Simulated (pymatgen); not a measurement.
# Which cubic lattice, and how large?

A cubic substance gives the powder pattern below with Mo Kα radiation (0.7107 Å). The first six lines stand at 2θ = 8.75°, 10.11°, 14.31°, 17.55°, 20.29° and 22.72°. What is the lattice, and how long is the edge of its cell?

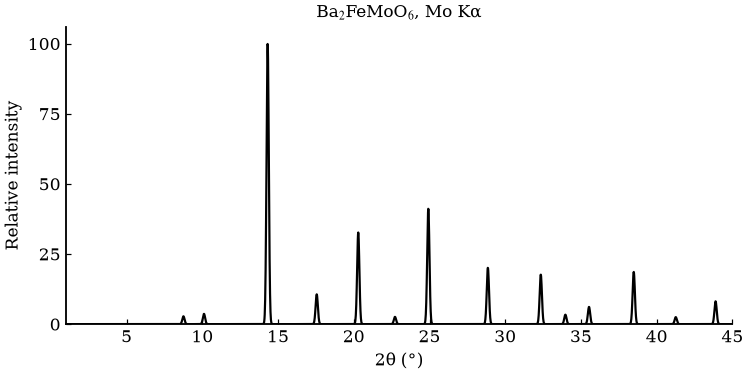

**Answer.**

For a cubic cell sin² θ = λ²(h² + k² + l²)/(4a²), so the values of sin² θ stand to each other as sums of three squares. Divided by the first they become whole only when multiplied by 3:

```
2θ (°)   sin² θ  ratio to the first  × 3  hkl  a (Å)
  8.75  0.00582               1.000    3  111  8.069
 10.11  0.00776               1.334    4  200  8.066
 14.31  0.01551               2.666    8  220  8.070
 17.55  0.02327               3.999   12  222  8.069
 20.29  0.03103               5.331   16  400  8.070
 22.72  0.03880               6.667   20  420  8.068
```

The sums 3, 4, 8, 12, 16, 20 belong to indices that are all even or all odd ((111), (200), (220), (222), (400), (420)), which marks a face-centred lattice. Each line then gives a = λ√(h² + k² + l²)/(2 sin θ); the mean is 8.069 Å. The pattern is a simulation for Ba₂FeMoO₆, whose cell in it measures 8.069 Å. Lines under 2 % of the strongest are left out.

Run time: 1.5 s on 1 thread of Arm Neoverse V1, shared host (pymatgen, X-ray powder pattern, Ba2FeMoO6).
